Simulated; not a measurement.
# Charge state −1 of Al_Zn in ZnO (P6_3mc), part 2 of 2

Aim: the structure, spin and electronic states of Al_Zn in ZnO (P6_3mc) with charge −1. The model is a cell of 72 host atoms with 1 Zn taken out and 1 Al put in.

Plane-wave PAW DFT, r2SCAN; relaxation and single points of a defect supercell at fixed charge in a uniform background.

So far: Starting point; Relaxing the atoms, r2SCAN.

## 3. Single point

Level of this step: plane-wave PAW DFT, r2SCAN; single point of a charged defect supercell on the structure relaxed with r2SCAN; PAW set soft_1.

The relaxed structure is kept and the sampling changed to a 2×2×2 shifted mesh. This run also reports how far each state near the gap is spread.

The sampling is now a 2×2×2 shifted mesh.

qm1.point/input.yaml reads:

```yaml
crystal:
  checkpoint: "../qm1.relax.run"
  host: checkpoint
total_charge: -1
basis:
  ecutwfc: 500
  xc_grid: 2
hamiltonian:
  xc: r2scan
  pseudopotentials: { kind: paw, paw: { folder: soft_1 } }
kpoints:
  mp_grid: { grid: [2, 2, 2], shift: [0.5, 0.5, 0.5] }
scf:
  occupations: { method: fermi_dirac, width: 0.01 }
  max_iter: 80
output:
  forces: true
  eigenvalues: true
  charged_corrections:
    epsilon: [5.3, 5.3, 5.34]
    static_epsilon: [10.07, 10.07, 10.93]
    defect_position: [0.444444, 0.555556, 0.500209]
  eigenstates: { localisation: true }
  populations: true
  band_densities: [{ bands: [v1, v1] }, { bands: [c1, c1] }]
  write_density: true
  write_potential: true
  volumetric_format: npy
  elf: true
checkpoint:
  read: "../qm1.relax.run"
  write: "../qm1.point.run"
  compress: false
  write_wavefunctions: false
  write_every: 100000
```

Started as:

```sh
> dft run input.yaml --threads 4 --pin off --max-ram 15073MiB --backend cpu --events-out ev --progress --plain --runs-dir out
```

Numbers of over 12 decimals in the logs are rounded to 6 here.

Log:

```text
[...]
crystal.checkpoint: the structure is that of <dir>, a `relax` run, at its step 6: its result, under r2scan at a charge of -1 e; 72 atoms read, 0 with a starting moment; crystal.structure_sha256 for this input is
[...]
Crystal: 72 atoms, lattice volume = 850.248 Å³
Basis set: ecut = 500 eV, 21561 PW (Γ), exchange–correlation on 144×144×160 points (8 copies of the dense FFT grid, shifted against one another)
Bands: 392, of which v1, the nominal top of the filled ones, is band 320 counted from 1 (319 counted from 0)
Symmetry: 1 space group operations
[...]
k-points: 4 of 8 (time reversal used)
[...]
SCF iter   6: F=-137426.022649 eV  HF=-137426.022649 eV  |F-HF|=2.69e-8  |Δ(HF+E_count)|=   1.04e-6  Δρ=3.35e-6  dr2=9.07e-8  dr2_τ=7.43e-9  ethr=1.56e-11  ⟨swp⟩=8.0  Hψ=10682  notcnv=0
SCF 1 converged in 6 iterations: F = -137426.022649 eV  dr2 = 9.07e-8
[...]
SCF converged after 6 iterations
Free energy (F): -137426.022649 eV
[...]
Internal energy: -137426.022649 eV  (E = F + TS)
E sigma→0 (E₀):  -137426.022649 eV
Fermi energy:    9.804008 eV
[...]
--- Forces (eV/Å), atoms counted from 1 ---
  atom   1  Zn    -0.00932432     0.00279825     0.00551954
  atom   2  Zn     0.00632139    -0.00345550     0.00420915
  [... 6 atoms left out ...]
  atom   9  Zn    -0.00438857     0.00731539     0.00126486
  [... 1 atom left out ...]
  atom  11  O     -0.02456558    -0.01922805     0.00120842
  [... 1 atom left out ...]
  atom  13  Zn    -0.01200577     0.00143777     0.00854342
  [... 19 atoms left out ...]
  atom  33  Zn    -0.01421705     0.00719275     0.00110158
  [... 1 atom left out ...]
  atom  35  O     -0.01968406     0.01290559    -0.00827386
  [... 1 atom left out ...]
  atom  37  Zn    -0.00479434     0.00251818     0.00599465
  atom  38  Al     0.00820084     0.01088304    -0.00129254
  [... 1 atom left out ...]
  atom  40  O      0.01317643    -0.00780806    -0.00644051
  atom  41  Zn    -0.00805513    -0.00256611     0.00035136
  [... 1 atom left out ...]
  atom  43  O      0.00483971     0.00565810    -0.00820386
  [... 29 atoms left out ...]
  max |Σ_I F_I| component: 5.96e-3 eV/Å
[...]
F Makov-Payne    = n/a  (the rows are of the electrons' constant alone; dft place-levels tells what screens the charge)
[...]
--- Band table (eV) ---
[...]
[... further k-points left out ...]
--- Löwdin populations: 72 sites ---
  site symbol       q [e]
     0     Zn     10.5490
     1     Zn     10.5516
  [... 6 atoms left out ...]
     8     Zn     10.5464
  [... 1 atom left out ...]
    10      O      7.1508
  [... 1 atom left out ...]
    12     Zn     10.5440
  [... 19 atoms left out ...]
    32     Zn     10.5471
  [... 1 atom left out ...]
    34      O      7.1513
  [... 1 atom left out ...]
    36     Zn     10.5441
    37     Al      1.8765
  [... 1 atom left out ...]
    39      O      7.1540
    40     Zn     10.5466
  [... 1 atom left out ...]
    42      O      7.1509
  [... 29 atoms left out ...]
  spilling = 0.009216 (of n_electrons = 640.000000)
--- Band densities, each state counted as filled ---
  window                                       electrons  max residual (eV)  cut levels
  bands: [v1, v1]                               2.000000            8.9e-10           0
  bands: [c1, c1]                               2.000000             7.3e-5           0
```

Wall time 2.6 min (4 threads of Arm Neoverse V2, shared host); peak memory 7.3 GiB.

Reading the cycles: dr2 is the Hartree energy of the density residual (eV), the measure of convergence; HF is the Harris–Foulkes estimate of the energy, which meets the free energy F at convergence.

Under r2SCAN at a 2×2×2 shifted mesh the largest force component on this structure is 0.02 eV/Å.

States next to the filling edge at the first k-point, on the run's own zero (eigenstates.tsv). The participation number counts the atoms that a state is spread over, of 72; bands count from 0.

```
spin  band  energy (eV)  occupation  participation  largest share on  share
both   314        6.425        2.00           49.8               O47   0.04
both   315        6.440        2.00           46.0               O56   0.04
both   316        6.463        2.00           49.8               O39   0.05
both   317        6.578        2.00           54.5               O24   0.03
both   318        6.668        2.00           50.6               O55   0.04
both   319        9.422        2.00           71.0               O51   0.02
both   320       10.285        0.00           58.8              Zn14   0.03
both   321       10.325        0.00           59.3              Zn37   0.02
both   322       10.592        0.00           70.0               O55   0.02
both   323       11.207        0.00           56.6               O16   0.03
both   324       11.246        0.00           56.8               O39   0.03
```

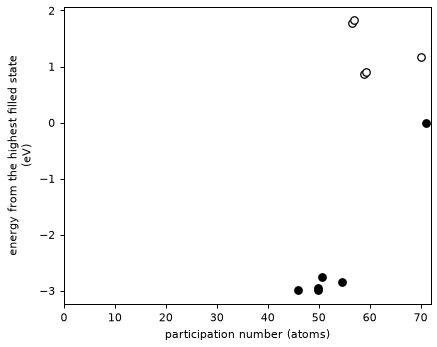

States next to the filling edge at the first k-point: energy against spread. Filled marks are occupied, open marks empty.

Under r2SCAN at the first k-point of a 2×2×2 shifted mesh, the highest filled state is spread over 71 of 72 atoms, and the lowest empty one, 0.86 eV above it, is spread over 59 of 72 atoms.

Löwdin populations of the atoms near the centre, and their excess over far atoms of the same element, which can also hold differences between inequivalent host sites (the log counts sites from 0):

```
atom  distance from the centre (Å)  electrons  excess
Al38                          0.01      1.877       -
 O11                          1.79      7.151  -0.173
 O35                          1.79      7.151  -0.173
 O43                          1.79      7.151  -0.173
 O40                          1.80      7.154  -0.170
Zn33                          3.20     10.547  -0.004
Zn37                          3.21     10.544  -0.007
 Zn9                          3.21     10.546  -0.005
```

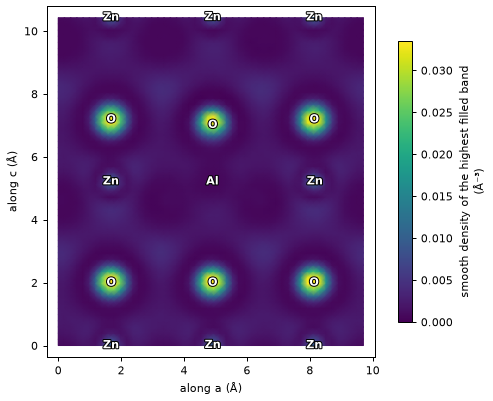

Smooth density of the highest filled band in the ac plane at fractional y = 0.556, through the centre, with atoms of Zn and O and Al within 0.45 Å of it.

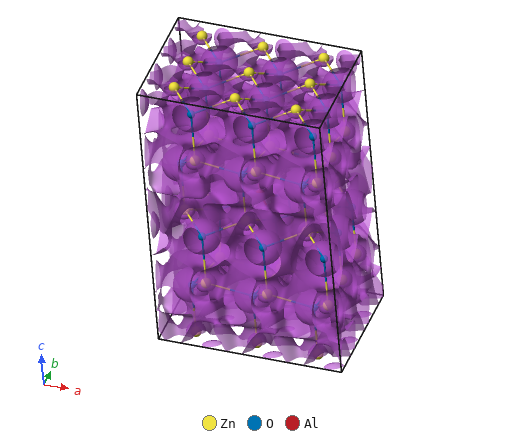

Surface of smooth density of the highest filled band = 0.002 Å⁻³, which holds about 70 % of the integral of its size.

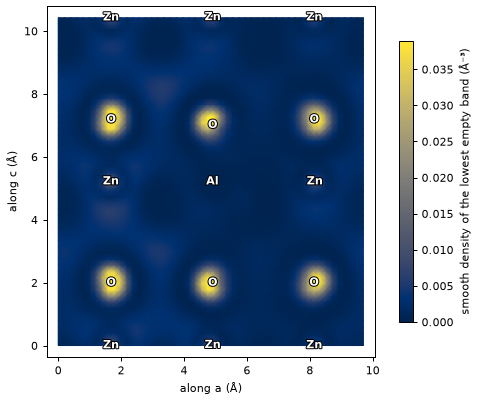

Smooth density of the lowest empty band in the ac plane at fractional y = 0.556, through the centre, with atoms of Zn and O and Al within 0.45 Å of it.

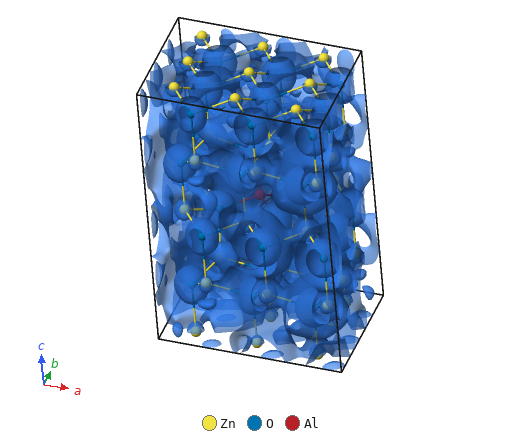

Surface of smooth density of the lowest empty band = 0.002 Å⁻³, which holds about 70 % of the integral of its size.

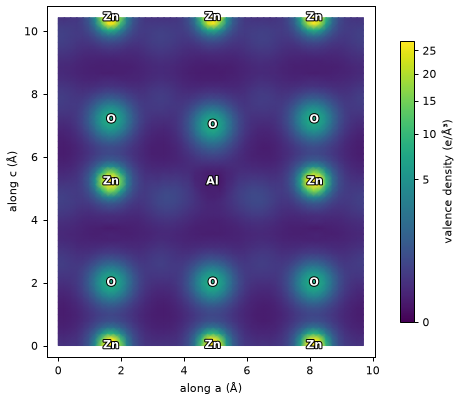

Valence density in the ac plane at fractional y = 0.556, through the centre, with atoms of Zn and O and Al within 0.45 Å of it. It is the smooth field of the valence electrons, not physical close to the nuclei. The colour scale is stretched toward low values.

From the caveats of place-levels on the r2SCAN run of this state at a 2×2×2 shifted mesh, each cut to its opening words:

- charge −1: it parts from the run at its places by a charge that spreads by about 3.9 Å along one vector (1.5 Å or more is wide), by its potential at epsilon [5.3, 5.3, [...]
- charge −1: a band-filling correction moves a carrier to the host's band edge, which changes its energy by -1.896 eV
- charge −1: its alignment with the host at atomic sites is doubtful: the mean over the far sites moves by -0.0800 eV from their farther parts to their nearer, more than [...]

## 4. What came out

| Item | Value |
| --- | --- |
| charge | −1 |
| total moment | none, the run has no spin polarisation |
| energy gained in the first finished relaxation of this state as set up | 2.51 eV, from the randomly displaced start |
| largest displacement from the ideal sites | 0.18 Å |
| neighbours of Al38 | O 1.79, O 1.79, O 1.79, O 1.79, Zn 3.20, Zn 3.20, Zn 3.20, Zn 3.21, Zn 3.21, Zn 3.21, O 3.23, Zn 3.24, Zn 3.24, Zn 3.24 Å |
| move of Al38 off its site | 0.01 Å |
| highest filled state at the first k-point | spread over 71 of 72 atoms |
| lowest empty state at the first k-point | 0.86 eV above it, spread over 59 of 72 atoms |

**Reading.** At charge −1 the cell relaxes by 2.51 eV from its start (a figure that depends in part on that start) in its first finished relaxation; after the last one (r2SCAN) atoms stand up to 0.18 Å from the ideal sites; at the first k-point the highest filled state is spread over 71 of 72 atoms and the lowest empty one lies 0.86 eV above it. place-levels (r2SCAN) holds charge −1 at 0 μB (lowest) and 2 μB (1.07 eV over the lowest), and puts (0/−1) at 1.26 eV (with band filling) above the valence top, with a gap of 1.23 eV. The energy fell by 2.514 eV from the randomly displaced start; against the sites as typed, O11 ends farthest off, by 0.18 Å, once the mean shift is taken out. Against a neutral run at the same places, place-levels reads the difference in charge as wide (3.93 Å where it is widest against the cell, wide from 1.46 Å); the carrier so read can be that of either run. Under r2SCAN at a 2×2×2 shifted mesh, the place-levels run that reads this state adds a band-filling term of -1.90 eV, which it does where it finds carriers beyond a band edge of the host. What this leaves open: r2SCAN makes the gap too small and tends to spread out bound carriers.

[Logs are printed without paths, hosts, clocks, repeated set-up lines and the standing remarks that a program may print on its own settings, such as how far it seeks lower states.]

[Hosts, paths, dates, database ids (printed as entryN), source tags and the programs' standing remarks are cut or masked in the printed files.]

[A defect's name tells the site on which it was built; relaxed atoms can leave that site.]

[For some hosts the program warned that the k-mesh of the response run may be too coarse for force constants and the static dielectric constant; such warnings are not shown here.]
